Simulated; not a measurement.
**CH6Si (singlet): correlated methods under varied settings at distance C1–H5 along a hydrogen transfer = 1.415 Å**

Aim: run CH6Si (singlet) at one geometry under a spread of methods and options, and see what each costs and gives.

Computed with an electronic-structure code, Gaussian basis. Level: the settings change from run to run.

2 further runs of the same task are left out: 2 that didn't finish.

## Step 1: The system

The geometry derives from fragments relaxed apart (PBE0/def2-TZVP) and kept rigid, so it is no stationary point. A hydrogen atom is moved between rigid fragments.

8 atoms, charge 0, spin multiplicity 1.

Atoms are counted from 1 here; the program's logs count them from 0.

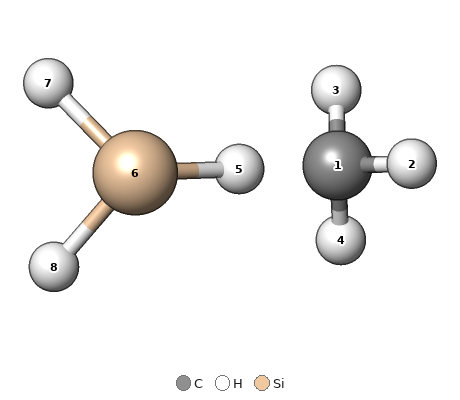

The geometry (carbon grey, hydrogen white, silicon light orange); atoms are numbered from 1 in the order of the file.

## Step 2: MP2 on RHF/cc-pVDZ

The input, in.yaml:

```yaml
crystal:
  periodic: [false, false, false]
  atoms:
    - {symbol: C, position_ang: [-1.931503, 0.038195, -0.000001]}
    - {symbol: H, position_ang: [-2.294709, 1.065495, 0.000000]}
    - {symbol: H, position_ang: [-2.294709, -0.475456, 0.889668]}
    - {symbol: H, position_ang: [-2.294708, -0.475456, -0.889669]}
    - {symbol: H, position_ang: [-0.516503, 0.038195, 0.000000]}
    - {symbol: Si, position_ang: [0.977497, 0.038195, 0.000000]}
    - {symbol: H, position_ang: [1.589677, -0.836090, 1.090013]}
    - {symbol: H, position_ang: [1.589678, -0.836089, -1.090012]}
basis:
  gaussian: {orbitals: cc-pVDZ}
magnetization: {spin_polarized: false}
correlation: {method: mp2, electrons: outside_noble_gas}
```

On the command line:

```
$ dft run in.yaml --threads 1 --pin off --events-out ev --progress --plain --max-ram 2393MiB
```

The log of the run:

```text
Functional definition: HF
  name "HF"
  cite "Fock, Z. Phys. 61, 126 (1930) doi:10.1007/BF01340294"
  parent pbe
  exchange = exact_x
  correlation = 0
574 factors; integrals over basis functions are off by at most 1.2e-3 eV
mean field evaluation 1: about -8981.5847 eV, gradient 2.0e1 eV
mean field evaluation 2: about -8981.5859 eV, gradient 2.0e1 eV
mean field evaluation 4: about -8983.1638 eV, gradient 2.5e0 eV
mean field evaluation 8: about -8983.2499 eV, gradient 1.5e-1 eV
mean field -8983.25043030 eV, -330.1283642476 hartree, gradient 1.7e-6 eV, S^2 0.000000; 0 other end points of the search recorded, 0 dependent functions left out; unrestricted orbitals would lower it
mean field evaluation 16: about -8983.6444 eV, gradient 2.3e0 eV
6 core orbitals not correlated: weight in the atoms' cores, before any rotation towards them, 1.000 or more for the frozen orbitals, at most 0.000 for the correlated occupied ones
reference -8983.25043030 eV, -330.1283642476 hartree; 7, 7 occupied and 49, 49 virtual orbitals, 574 factors
second order -7.42741238 eV of doubles, -0.00000000 eV of singles
Total energy: -8990.67784268 eV, -330.4013166180 hartree
```

Run time: 0.69 s. Hardware: 1 thread of Intel Xeon Platinum 8259CL at 2.50GHz, shared host.

## Step 3: MRCISD+Q(relaxed)(2,3)/STO-3G

in.yaml, as its differences from that of step 2:

```diff
@@ -12,4 +12,4 @@
 basis:
-  gaussian: {orbitals: cc-pVDZ}
-magnetization: {spin_polarized: false}
-correlation: {method: mp2, electrons: outside_noble_gas}
+  gaussian: {orbitals: STO-3G}
+correlation: {method: fic_mrcisd_q_relaxed, electrons: outside_noble_gas, active_space: {window: {electrons: 2, orbitals: 3}}}
+scf: {lower_state_search: off}
```

Launched as before.

The log of the run, shortened:

```text
Functional definition: HF
  name "HF"
  cite "Fock, Z. Phys. 61, 126 (1930) doi:10.1007/BF01340294"
  parent pbe
[...]
239 factors; integrals over basis functions are off by at most 2.6e-5 eV
[...]
mean field -8878.82390339 eV, -326.2907601668 hartree, gradient 2.3e-6 eV, S^2 0.000000; 0 other end points of the search recorded, 0 dependent functions left out
reference -8878.82390339 eV, -326.2907601668 hartree; 13, 13 occupied and 7, 7 virtual orbitals, 239 factors
state -8879.90925764 eV, -326.3306461997 hartree
contracted CI cycle   1: correlation 0.00000000 eV, 0.0000000000 hartree, residual 1.22e1 eV
contracted CI cycle   2: correlation -3.07800328 eV, -0.1131145343 hartree, residual 2.51e0 eV
contracted CI cycle   3: correlation -3.21026134 eV, -0.1179749281 hartree, residual 6.37e-1 eV
contracted CI cycle   4: correlation -3.21968898 eV, -0.1183213876 hartree, residual 2.76e-1 eV
contracted CI cycle   5: correlation -3.22141950 eV, -0.1183849830 hartree, residual 8.87e-2 eV
contracted CI cycle   6: correlation -3.22160952 eV, -0.1183919664 hartree, residual 2.86e-2 eV
contracted CI cycle   7: correlation -3.22162863 eV, -0.1183926684 hartree, residual 9.71e-3 eV
contracted CI cycle   8: correlation -3.22163179 eV, -0.1183927845 hartree, residual 4.96e-3 eV
contracted CI cycle   9: correlation -3.22163252 eV, -0.1183928113 hartree, residual 2.18e-3 eV
contracted CI cycle  10: correlation -3.22163266 eV, -0.1183928167 hartree, residual 7.44e-4 eV
state -8879.90925764 eV, -326.3306461997 hartree; corrected -8883.37523568 eV, -326.4580185431 hartree
Total energy: -8883.37523568 eV, -326.4580185431 hartree
Checks for a lower state left out: stability, starts, cluster_reference, orbital_swaps, neighbouring_geometries, increment
```

It took 1.1 s on 1 thread of Intel Xeon Platinum 8259CL at 2.50GHz, shared host.

From the report: 5 determinants; active occupations 1.79, 0.20, 0.00.

## Step 4: HF/STO-3G

in.yaml, as its differences from that of step 3:

```diff
@@ -12,4 +12,6 @@
 basis:
-  gaussian: {orbitals: STO-3G}
-correlation: {method: fic_mrcisd_q_relaxed, electrons: outside_noble_gas, active_space: {window: {electrons: 2, orbitals: 3}}}
+  gaussian: {orbitals: STO-3G, point_charges: [{charge: 1.00, position_ang: [5.811, -0.386, 0.811]}]}
+magnetization: {spin_polarized: false}
+hamiltonian: {xc: hf}
 scf: {lower_state_search: off}
+output: {orbitals: {seedname: orbitals}}
```

Same command.

The log of the run:

```text
Functional definition: HF
  name "HF"
  cite "Fock, Z. Phys. 61, 126 (1930) doi:10.1007/BF01340294"
  parent pbe
  exchange = exact_x
  correlation = 0
these checks for a lower state are left out or cut short: stability, starts, cluster_reference, orbital_swaps, neighbouring_geometries, increment
239 factors; integrals over basis functions are off by at most 2.6e-5 eV
mean field evaluation 1: about -8878.2860 eV, gradient 1.0e1 eV
mean field evaluation 2: about -8878.3390 eV, gradient 1.0e1 eV
mean field evaluation 4: about -8878.8811 eV, gradient 9.2e-1 eV
mean field evaluation 8: about -8878.8860 eV, gradient 1.2e-2 eV
mean field -8878.88595475 eV, -326.2930405120 hartree, gradient 2.1e-6 eV, S^2 0.000000; 0 other end points of the search recorded, 0 dependent functions left out
reference -8878.88595475 eV, -326.2930405120 hartree; 13, 13 occupied and 7, 7 virtual orbitals, 239 factors
Total energy: -8878.88595475 eV, -326.2930405120 hartree
Checks for a lower state left out: stability, starts, cluster_reference, orbital_swaps, neighbouring_geometries, increment
```

Wall time 0.21 s (1 thread of Intel Xeon Platinum 8259CL at 2.50GHz, shared host).

## Step 5: MP2 on RHF/cc-pVDZ

in.yaml, as its differences from that of step 4:

```diff
@@ -12,6 +12,5 @@
 basis:
-  gaussian: {orbitals: STO-3G, point_charges: [{charge: 1.00, position_ang: [5.811, -0.386, 0.811]}]}
+  gaussian: {orbitals: cc-pVDZ}
 magnetization: {spin_polarized: false}
-hamiltonian: {xc: hf}
+correlation: {method: mp2, electrons: outside_noble_gas}
 scf: {lower_state_search: off}
-output: {orbitals: {seedname: orbitals}}
```

The command is unchanged.

The log of the run, shortened:

```text
Functional definition: HF
  name "HF"
  cite "Fock, Z. Phys. 61, 126 (1930) doi:10.1007/BF01340294"
  parent pbe
[...]
574 factors; integrals over basis functions are off by at most 1.2e-3 eV
[...]
mean field -8983.25043030 eV, -330.1283642476 hartree, gradient 1.7e-6 eV, S^2 0.000000; 0 other end points of the search recorded, 0 dependent functions left out
6 core orbitals not correlated: weight in the atoms' cores, before any rotation towards them, 1.000 or more for the frozen orbitals, at most 0.000 for the correlated occupied ones
reference -8983.25043030 eV, -330.1283642476 hartree; 7, 7 occupied and 49, 49 virtual orbitals, 574 factors
second order -7.42741238 eV of doubles, -0.00000000 eV of singles
Total energy: -8990.67784268 eV, -330.4013166180 hartree
Checks for a lower state left out: stability, starts, cluster_reference, orbital_swaps, neighbouring_geometries, increment
```

It took 0.6 s on 1 thread of Intel Xeon Platinum 8259CL at 2.50GHz, shared host.

## Step 6: NEVPT4(SD)(14,7)/STO-3G

in.yaml, as its differences from that of step 5:

```diff
@@ -12,5 +12,3 @@
 basis:
-  gaussian: {orbitals: cc-pVDZ}
-magnetization: {spin_polarized: false}
-correlation: {method: mp2, electrons: outside_noble_gas}
-scf: {lower_state_search: off}
+  gaussian: {orbitals: STO-3G}
+correlation: {method: fic_nevpt4_sd, electrons: outside_noble_gas, active_space: {window: {electrons: 14, orbitals: 7}}}
```

The command is unchanged.

The log of the run:

```text
Functional definition: HF
  name "HF"
  cite "Fock, Z. Phys. 61, 126 (1930) doi:10.1007/BF01340294"
  parent pbe
  exchange = exact_x
  correlation = 0
239 factors; integrals over basis functions are off by at most 2.6e-5 eV
mean field evaluation 1: about -8878.2785 eV, gradient 9.5e0 eV
mean field evaluation 2: about -8878.3350 eV, gradient 9.4e0 eV
mean field evaluation 4: about -8878.8214 eV, gradient 5.6e-1 eV
mean field evaluation 8: about -8878.8239 eV, gradient 1.3e-2 eV
mean field -8878.82390339 eV, -326.2907601668 hartree, gradient 2.3e-6 eV, S^2 0.000000; 0 other end points of the search recorded, 0 dependent functions left out; unrestricted orbitals would lower it
reference -8878.82390339 eV, -326.2907601668 hartree; 13, 13 occupied and 7, 7 virtual orbitals, 239 factors
state -8878.82390339 eV, -326.2907601668 hartree
state -8878.82390339 eV, -326.2907601668 hartree; corrected -8882.70190091 eV, -326.4332739468 hartree
Total energy: -8882.70190091 eV, -326.4332739468 hartree
```

It took 0.84 s on 1 thread of Intel Xeon Platinum 8259CL at 2.50GHz, shared host.

From the report: 1 determinant; active occupations 2.00, 2.00, 2.00, 2.00, 2.00, 2.00, 2.00.

## Step 7: CCSD on RHF/cc-pVDZ

in.yaml, as its differences from that of step 6:

```diff
@@ -12,3 +12,5 @@
 basis:
-  gaussian: {orbitals: STO-3G}
-correlation: {method: fic_nevpt4_sd, electrons: outside_noble_gas, active_space: {window: {electrons: 14, orbitals: 7}}}
+  gaussian: {orbitals: cc-pVDZ}
+magnetization: {spin_polarized: false}
+correlation: {method: ccsd, electrons: outside_noble_gas}
+output: {forces: true}
```

The command is unchanged.

The log of the run, shortened:

```text
Functional definition: HF
  name "HF"
  cite "Fock, Z. Phys. 61, 126 (1930) doi:10.1007/BF01340294"
  parent pbe
[...]
574 factors; integrals over basis functions are off by at most 1.2e-3 eV
[...]
mean field -8983.25043030 eV, -330.1283642476 hartree, gradient 1.7e-6 eV, S^2 0.000000; 0 other end points of the search recorded, 0 dependent functions left out; unrestricted orbitals would lower it
6 core orbitals not correlated: weight in the atoms' cores, before any rotation towards them, 1.000 or more for the frozen orbitals, at most 0.000 for the correlated occupied ones
reference -8983.25043030 eV, -330.1283642476 hartree; 7, 7 occupied and 49, 49 virtual orbitals, 574 factors
second order -7.42741238 eV of doubles, -0.00000000 eV of singles
cycle   1  -8.31097642 eV  change   -8.8e-1 eV  update   9.2e-2
[...]
cycle  13  -8.77393919 eV  change   -1.3e-6 eV  update   2.0e-6
[...]
Total energy: -8992.02436949 eV, -330.4508005657 hartree
Atom 0 at    -1.931503     0.038195    -0.000001 Å, force     0.941117    -0.894706     0.000000 eV/Å
Atom 1 at    -2.294709     1.065495     0.000000 Å, force     0.589524     0.664486     0.000000 eV/Å
Atom 2 at    -2.294709    -0.475456     0.889668 Å, force     0.168999    -0.304406     0.484457 eV/Å
Atom 3 at    -2.294708    -0.475456    -0.889669 Å, force     0.168999    -0.304406    -0.484457 eV/Å
Atom 4 at    -0.516503     0.038195     0.000000 Å, force    -5.213453     0.635413     0.000000 eV/Å
Atom 5 at     0.977497     0.038195     0.000000 Å, force     4.335980     0.485636    -0.000000 eV/Å
Atom 6 at     1.589677    -0.836090     1.090013 Å, force    -0.495583    -0.141009     0.193899 eV/Å
Atom 7 at     1.589678    -0.836089    -1.090012 Å, force    -0.495583    -0.141009    -0.193899 eV/Å
Dipole moment:    -0.417664    -0.009524    -0.000000 e Å
```

Wall time 3.6 s (1 thread of Intel Xeon Platinum 8259CL at 2.50GHz, shared host).

From the report: correlation -8.7739 eV; T1 0.025; largest double amplitude 0.16.

## Step 8: CCSDT(Q)/B on UHF/STO-3G

in.yaml, as its differences from that of step 7:

```diff
@@ -12,5 +12,4 @@
 basis:
-  gaussian: {orbitals: cc-pVDZ}
-magnetization: {spin_polarized: false}
-correlation: {method: ccsd, electrons: outside_noble_gas}
-output: {forces: true}
+  gaussian: {orbitals: STO-3G}
+magnetization: {spin_polarized: true, initial_magnetization: 0}
+correlation: {method: ccsdt_q_b, electrons: outside_noble_gas}
```

Same command.

The log of the run, shortened:

```text
Functional definition: HF
  name "HF"
  cite "Fock, Z. Phys. 61, 126 (1930) doi:10.1007/BF01340294"
  parent pbe
[...]
330 factors; integrals over basis functions are off by at most 5.6e-8 eV
[...]
mean field -8879.52472974 eV, -326.3165150599 hartree, gradient 1.9e-6 eV, S^2 0.757795; 7 other end points of the search recorded, 0 dependent functions left out
determinant -8879.52472974 eV, -326.3165150599 hartree, with singles and doubles -8883.11873530 eV, -326.4485923283 hartree
determinant -8876.71118589 eV, -326.2131192304 hartree, with singles and doubles -8881.83167411 eV, -326.4012937020 hartree
determinant -8878.82404076 eV, -326.2907652149 hartree, with singles and doubles -8883.27860152 eV, -326.4544673033 hartree
6 core orbitals not correlated: weight in the atoms' cores, before any rotation towards them, 1.000 or more for the frozen orbitals, at most 0.000 for the correlated occupied ones
reference -8879.52472974 eV, -326.3165150599 hartree; 7, 7 occupied and 7, 7 virtual orbitals, 330 factors
second order -2.36590698 eV of doubles, -0.00000000 eV of singles
cycle   1  -3.04619514 eV  change   -6.8e-1 eV  update   7.3e-2
[...]
cycle  25  -3.82738097 eV  change    4.9e-7 eV  update   1.1e-7
perturbative correction -0.01037379 eV, -0.0003812297 hartree
Total energy: -8883.36248450 eV, -326.4575499460 hartree
```

It took 8 s on 1 thread of Intel Xeon Platinum 8259CL at 2.50GHz, shared host.

From the report: ⟨S²⟩ of the determinant 0.758 (pure singlet: 0.00); correlation -3.8378 eV; T1 0.093; largest double amplitude 0.38. The determinant is far from a pure spin state, so its energy mixes those of several spin states (harmless only where they are near-degenerate, as at dissociation).

## Step 9: CCSD/def2-mTZVP

in.yaml, as its differences from that of step 8:

```diff
@@ -12,4 +12,6 @@
 basis:
-  gaussian: {orbitals: STO-3G}
-magnetization: {spin_polarized: true, initial_magnetization: 0}
-correlation: {method: ccsdt_q_b, electrons: outside_noble_gas}
+  gaussian: {orbitals: def2-mTZVP}
+magnetization: {spin_polarized: false}
+hamiltonian: {xc: {name: PBE0}}
+correlation: {method: ccsd, electrons: outside_noble_gas}
+output: {forces: true}
```

The command is unchanged.

The log of the run, shortened:

```text
Functional definition: PBE0
  name "PBE0"
  cite "Adamo & Barone, J. Chem. Phys. 110, 6158 (1999) doi:10.1063/1.478522"
  cite "Perdew, Burke & Ernzerhof, Phys. Rev. Lett. 77, 3865 (1996) doi:10.1103/PhysRevLett.77.3865"
  parent pbe
[...]
576 factors; integrals over basis functions are off by at most 1.1e-3 eV
[...]
mean field -9003.99975952 eV, -330.8908880320 hartree, gradient 6.7e-7 eV, S^2 0.000000; 1 other end points of the search recorded, 0 dependent functions left out; unrestricted orbitals would lower it
[...]
6 core orbitals not correlated: weight in the atoms' cores, before any rotation towards them, 1.000 or more for the frozen orbitals, at most 0.000 for the correlated occupied ones
reference -8983.00109481 eV, -330.1192013375 hartree; 7, 7 occupied and 46, 46 virtual orbitals, 576 factors
second order -6.69347807 eV of doubles, -0.23896874 eV of singles
cycle   1  -7.29496865 eV  change   -3.8e-1 eV  update   9.5e-2
[...]
cycle  12  -7.74457963 eV  change    1.8e-6 eV  update   6.2e-6
[...]
Total energy: -8990.74567445 eV, -330.4038093896 hartree
Atom 0 at    -1.931503     0.038195    -0.000001 Å, force     0.386583    -0.865318     0.000000 eV/Å
Atom 1 at    -2.294709     1.065495     0.000000 Å, force     0.742705     0.187416     0.000000 eV/Å
Atom 2 at    -2.294709    -0.475456     0.889668 Å, force     0.316644    -0.073497     0.070325 eV/Å
Atom 3 at    -2.294708    -0.475456    -0.889669 Å, force     0.316644    -0.073497    -0.070325 eV/Å
Atom 4 at    -0.516503     0.038195     0.000000 Å, force    -5.054050     0.623543     0.000000 eV/Å
Atom 5 at     0.977497     0.038195     0.000000 Å, force     4.321517     0.389401     0.000000 eV/Å
Atom 6 at     1.589677    -0.836090     1.090013 Å, force    -0.515022    -0.094024     0.162552 eV/Å
Atom 7 at     1.589678    -0.836089    -1.090012 Å, force    -0.515022    -0.094024    -0.162552 eV/Å
Dipole moment:    -0.405055    -0.009273    -0.000000 e Å
```

Run time: 6.5 s. Hardware: 1 thread of Intel Xeon Platinum 8259CL at 2.50GHz, shared host.

From the report: correlation -7.7446 eV; T1 0.008; largest double amplitude 0.16. The orbitals are Kohn-Sham ones, so correlation energy and T1 don't compare with those on Hartree-Fock orbitals.

## Step 10: The runs in one table

```
                             level         correlated  functions  energy (eV)    time
                MP2 on RHF/cc-pVDZ  outside noble gas         62   -8990.6778  0.69 s
     MRCISD+Q(relaxed)(2,3)/STO-3G  outside noble gas         20   -8883.3752   1.1 s
 HF/STO-3G (beside a point charge)                            20   -8878.8860  0.21 s
                MP2 on RHF/cc-pVDZ  outside noble gas         62   -8990.6778   0.6 s
           NEVPT4(SD)(14,7)/STO-3G  outside noble gas         20   -8882.7019  0.84 s
               CCSD on RHF/cc-pVDZ  outside noble gas         62   -8992.0244   3.6 s
          CCSDT(Q)/B on UHF/STO-3G  outside noble gas         20   -8883.3625     8 s
CCSD/def2-mTZVP (on PBE0 orbitals)  outside noble gas         59   -8990.7457   6.5 s
```

## Step 11: Outcome

| quantity | value |
| --- | --- |
| runs | 8 |
| quickest | HF/STO-3G (beside a point charge), 0.21 s |
| slowest | CCSDT(Q)/B on UHF/STO-3G, 8 s |

What this shows: Total energies in different bases, with other cores or another treatment of relativity can't be set against each other. CCSDT(Q)/B on UHF/STO-3G took 38 times as long as HF/STO-3G (beside a point charge); the jobs differ in more than the method.
